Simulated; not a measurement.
# PbS (Galena, Fm-3m): free strain along [-110] against strain, fitted and tested on a withheld row

The database entry behind the starting cell differs from later determinations by our own check (about 0.1 % short), so it need not match the best structure at ambient conditions.

System: PbS (Galena, Fm-3m), 1 S and 1 Pb in the cell. From the study “PbS (Galena, Fm-3m): modes against uniaxial strain along [110]”.

Method: DFT PBE, scalar-relativistic, plane waves, PAW; PAW set soft_1. Settings shared by all rows: cutoff 420 eV. Spin-orbit coupling is left out, which can matter for the heavy elements here. Only the zone centre was solved, so an instability at another wavevector cannot show here.

Stress is positive in compression; energies are extrapolated to zero smearing, and E0 is that at rest; imaginary frequencies occur in the series; the edges not held and the atoms are relaxed in each cell.

Results; the value marked ? is withheld:

```
strain (%)  free strain along [-110] (%)
        -4                             ?
        -3                         1.700
        -2                         1.120
        -1                         0.553
         0                         0.000
         1                        -0.540
         2                        -1.065
         3                        -1.578
         4                        -2.072
```

Q: What free strain along [-110] should the row at strain = -4 % hold? Fit a suitable law to the other rows.

**Law.** A free edge answers a strain in proportion at first, so a cubic holds the ratio and its change. In symbols, y = c0 + c1 x + c2 x² + c3 x³, both in %, with free strain along [-110] in %.

**Fit.** Least squares on 8 rows gives c0 = -2.5541e-4, c1 = -0.54682, c2 = 0.0068669 and c3 = 8.0808e-5.

```
strain (%)  computed      fit  computed − fit
        -3     1.700   1.6998          0.0002
        -2     1.120   1.1202         -0.0002
        -1     0.553   0.5534         -0.0004
         0     0.000  -0.0003          0.0003
         1    -0.540  -0.5401          0.0001
         2    -1.065  -1.0658          0.0008
         3    -1.578  -1.5767         -0.0013
         4    -2.072  -2.0725          0.0005
```

At zero strain the ratio is −c1 = 0.547, the Poisson ratio for this pair of directions.

**Prediction.** At strain = -4 % the law predicts 2.2917 %. The computed value is 2.292 %, within one unit of its last digit of the prediction. The row lies beyond the fitted rows, so this is an extrapolation. The miss is of the size of the rounding of the printed values.

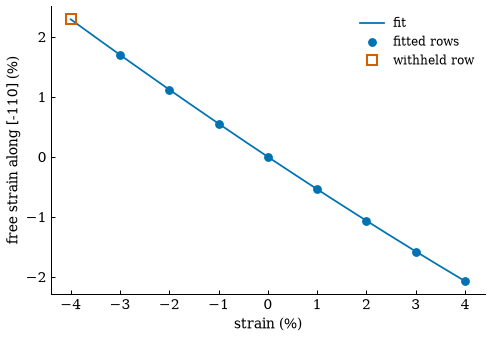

The rows, the fitted law and the withheld row.

Wall times in the study that this comes from, which may hold more runs than are used here (PBE, PbS, 2 atoms, cutoff 420 eV), all on 4 threads of Intel Xeon at 2.50GHz (Skylake/Cascade Lake), shared host:

| run | k-mesh | runs | wall time |
| --- | --- | --- | --- |
| cell relaxation | 10×10×10 | 1 | 7.2 s |
| cell relaxation | 16×16×16 | 9 | 8.8 to 80 s each |
| DFPT phonons | 16×16×16 | 9 | 2.5 to 3.2 min each |

[Logs are printed without paths, hosts, clocks, repeated set-up lines and the standing remarks that a program may print on its own settings, such as how far it seeks lower states.]

[Hosts, paths, dates, database ids (printed as entryN), source tags and the programs' standing remarks are cut or masked in the printed files.]
